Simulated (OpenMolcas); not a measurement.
# Multiconfigurational calculation for Ti³⁺

System: Ti³⁺, among 6 point charges of −0.98 e at 1.97 Å, octahedron (Oh), whose field is part of the energies.
Method: state-averaged CASSCF, active space 1 electron in the shell 3d, basis ANO-RCC-VDZP, DKH2 scalar Hamiltonian, spin-orbit coupling by RASSI with atomic mean-field integrals (OpenMolcas).

**The input**
```
&GATEWAY
Coord
1

Ti 0.0 0.0 0.0
Basis=ANO-RCC-VDZP
Group=XYZ
NoMove
AngMom=0.0 0.0 0.0
AMFI
XField
3 Angstrom 0
1.970000 0.000000 0.000000 -0.980000
0.000000 1.970000 0.000000 -0.980000
0.000000 0.000000 1.970000 -0.980000
&SEWARD
&RASSCF
FileOrb=start.orb
Symmetry=1
Spin=2
nActEl=1 0 0
Inactive=3 6
Ras2=5 0
CIRoot=5 5 1
SDav=5
CIMx=300
Iter=120 100
PrWF=0.3
OrbListing=Nothing
MaxOrb=0
>>> COPY $Project.JobIph JOB001
&RASSI
NrOfJobIphs=1 5
1 2 3 4 5
IphNames
JOB001
EJob
SpinOrbit
DIPRint=1.0
SOCoupling=1000.0
Subsets=2
Property=9
'ANGMOM' 1 'ANGMOM' 2 'ANGMOM' 3 'MLTPL  1' 1 'MLTPL  1' 2 'MLTPL  1' 3
'AMFI' 1 'AMFI' 2 'AMFI' 3
SOProperty=3
'ANGMOM' 1 'ANGMOM' 2 'ANGMOM' 3
```

The file start.orb holds starting orbitals from an earlier step. A driver script formed the levels outside the program, from RASSI's spin-orbit matrix and the active-space energies, averaged over the components of each term or state.

Hardware: 1 thread of Arm Neoverse V1, 24 GiB of memory available, shared host.

Launched with:
```bash
OMP_NUM_THREADS=1 MOLCAS_MEM=1689 MOLCAS_PROJECT=a pymolcas a.inp > a.log  # once for each step of the input, in one work folder
```

**The program's output (extracts)**
```
--- SEWARD ---
Basis set label: TI.ANO-RCC...5S4P2D1F.

      Electronic valence basis set:
      ------------------
      Associated Effective Charge  22.000000 au
      Associated Actual Charge     22.000000 au
      Nuclear Model: Point charge

      Shell  nPrim  nBasis  Cartesian Spherical Contaminant
         s      21       5        X
         p      15       4        X
         d      10       2                 X
         f       6       1                 X
                  Relativistic Douglas-Kroll-Hess integrals:
                    - DKH order of Hamiltonian: 2
                    - DKH order of Properties : 0
                  Atomic mean-field integrals
--- RASSCF ---
Wave function specifications:
      -----------------------------

      Number of closed shell electrons          18
      Number of electrons in active shells       1
      Max number of holes in RAS1 space          0
      Max nr of electrons in RAS3 space          0
      Number of inactive orbitals                9
      Number of active orbitals                  5
      Number of secondary orbitals              20
      Spin quantum number                      0.5
      State symmetry                             1
Orbital specifications:
      -----------------------

      Symmetry species                           1   2
                                                ag  au
      Frozen orbitals                            0   0
      Inactive orbitals                          3   6
      Active orbitals                            5   0
      RAS1 orbitals                              0   0
      RAS2 orbitals                              5   0
      RAS3 orbitals                              0   0
      Secondary orbitals                         7  13
      Deleted orbitals                           0   0
      Number of basis functions                 15  19
      Number of CSFs                             5
      Number of root(s) required                 5
      Iter CI   SX   CI       RASSCF       Energy    max ROT     max BLB   max BLB  Level Ln srch  Step   QN
          iter iter root      energy       change     param      element    value   shift minimum  type update
 Nr of preliminary CI iterations:   1
        1   1    5    0  -855.74140060    0.00E+00  -2.04E-01*   4  10 2 -2.33E-01*  0.35   0.00    SX    NO
        2   1    5    0  -855.81816866   -7.68E-02* -2.17E-02    6  12 2  5.28E-02*  0.45   0.00    SX    NO
        3   1    4    0  -855.81994077   -1.77E-03* -8.04E-03    6  12 2  5.70E-03*  0.45   0.00    SX    NO
        4   1    4    0  -855.82004084   -1.00E-04* -1.85E-03    5  11 2  2.14E-03*  0.45   0.00    SX    NO
        5   1    4    0  -855.82004777   -6.93E-06*  7.49E-04    5  11 2  5.01E-04*  0.45   1.36    QN   YES
        6   1    3    0  -855.82004831   -5.40E-07* -1.06E-05    5   8 2 -2.12E-05   0.45   1.00    QN   YES
        7   1    3    0  -855.82004831   -4.78E-10   3.03E-06    5   8 2 -5.35E-06   0.45   1.31    QN   YES
      Convergence after  7 iterations
        8   1    3    0  -855.82004831   -3.44E-11   3.03E-06    5   8 2 -1.43E-07   0.45   1.31    QN   YES
      Natural orbitals and occupation numbers for root  1
      sym 1:   1.000000  -0.000000   0.000000  -0.000000   0.000000
      Natural orbitals and occupation numbers for root  2
      sym 1:   0.000000   1.000000   0.000000  -0.000000  -0.000000
      Natural orbitals and occupation numbers for root  3
      sym 1:   0.000000   0.000000   0.000000   1.000000   0.000000
::    RASSCF root number  1 Total energy:   -855.82725903
::    RASSCF root number  2 Total energy:   -855.82725903
::    RASSCF root number  3 Total energy:   -855.82725903
::    RASSCF root number  4 Total energy:   -855.80923223
::    RASSCF root number  5 Total energy:   -855.80923223
--- RASSI ---
SPIN-FREE ENERGIES:
  (Shifted by EMIN (a.u.) =       -855.8272590319)

 SF State       Relative EMIN(au)   Rel lowest level(eV)    D:o, cm**(-1)      L_eff

     1             0.0000000000        0.0000000000              0.0000         2.0
     2             0.0000000000        0.0000000000              0.0000         2.0
     3             0.0000000000        0.0000000000              0.0000         2.0
     4             0.0180268000        0.4905342179           3956.4253         2.0
     5             0.0180268000        0.4905342179           3956.4253         2.0
     Dipole printing threshold changed to   1.00000000E+00
Eigenvalues of complex Hamiltonian:
   -----------------------------------
  (Shifted by EMIN (a.u.) =       -855.8272590319)

 SO State       Relative EMIN(au)   Rel lowest level(eV)    D:o, cm**(-1)     J-value

     1            -0.0003763139        0.0000000000              0.0000         1.4
     2            -0.0003763139        0.0000000000              0.0000         1.6
     3            -0.0003763139        0.0000000000              0.0000         1.6
     4            -0.0003763139        0.0000000000              0.0000         1.3
     5             0.0006747186        0.0286000507            230.6750         2.0
     6             0.0006747186        0.0286000507            230.6750         2.0
     7             0.0180657546        0.5018342465           4047.5662         2.1
     8             0.0180657546        0.5018342465           4047.5662         2.1
     9             0.0180657546        0.5018342465           4047.5662         1.2
    10             0.0180657546        0.5018342465           4047.5662         1.2
Weights of the five most important spin-orbit-free states for each spin-orbit state.

 SO State  Total energy (au)           Spin-free states, spin, and weights
 -------------------------------------------------------------------------------------------------------
    1        -0.000376       3 0.5  0.5680    1 0.5  0.4141    2 0.5  0.0157    4 0.5  0.0013    5 0.5  0.0008
    2        -0.000376       3 0.5  0.3721    2 0.5  0.3684    1 0.5  0.2574    5 0.5  0.0014    4 0.5  0.0007
    3        -0.000376       2 0.5  0.4486    3 0.5  0.3904    1 0.5  0.1589    5 0.5  0.0015    4 0.5  0.0006
    4        -0.000376       1 0.5  0.5001    2 0.5  0.4978    4 0.5  0.0016    5 0.5  0.0005    3 0.5  0.0000
    5         0.000675       1 0.5  0.3333    2 0.5  0.3333    3 0.5  0.3333    4 0.5  0.0000    5 0.5  0.0000
    6         0.000675       1 0.5  0.3333    3 0.5  0.3333    2 0.5  0.3333    4 0.5  0.0000    5 0.5  0.0000
    7         0.018066       5 0.5  0.9979    2 0.5  0.0011    3 0.5  0.0010    1 0.5  0.0000    4 0.5  0.0000
    8         0.018066       5 0.5  0.9979    2 0.5  0.0011    3 0.5  0.0010    1 0.5  0.0000    4 0.5  0.0000
    9         0.018066       4 0.5  0.9979    1 0.5  0.0014    3 0.5  0.0004    2 0.5  0.0004    5 0.5  0.0000
   10         0.018066       4 0.5  0.9979    1 0.5  0.0014    3 0.5  0.0004    2 0.5  0.0004    5 0.5  0.0000
 -------------------------------------------------------------------------------------------------------
```

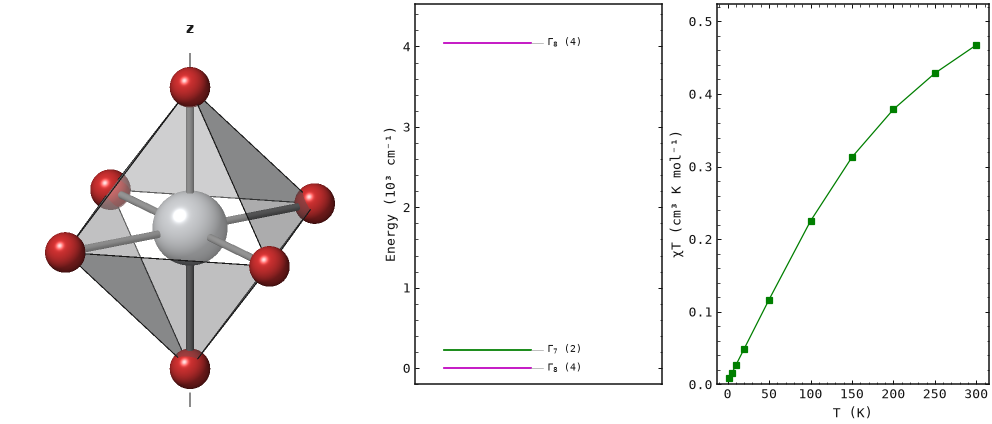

**Figure 1.** Ti³⁺ (3d) among 6 point charges of −0.98 e at 1.97 Å, arranged as: octahedron (Oh), with its levels and susceptibility. Labels give the representation in O, Td, D4 or D3 as the site allows (double group for half-integer spin) where it could be assigned and, in brackets, the degeneracy; spin-free states, where drawn, share the zero of the spin-orbit levels. Powder susceptibility by Van Vleck's formula. The ground level is Γ₈, 4-fold degenerate, 100 % from states of spin multiplicity 2. The next level lies at 231 cm⁻¹ (Γ₇). χT is 0.00858 cm³ K mol⁻¹ at 2 K and 0.467 at 300 K, an effective moment of 1.93 μB.

**Key numbers**

```tsv
quantity	value
outcome	converged
energy of the lowest spin-free term	−855.82726 hartree
energy of the lowest spin-orbit level	−855.82764 hartree
largest spread among components of a term	0.0 cm⁻¹
wall time	1.5 s
```

**Notes**

Caveats: point charges lack covalency, field too small at true ligand charges.
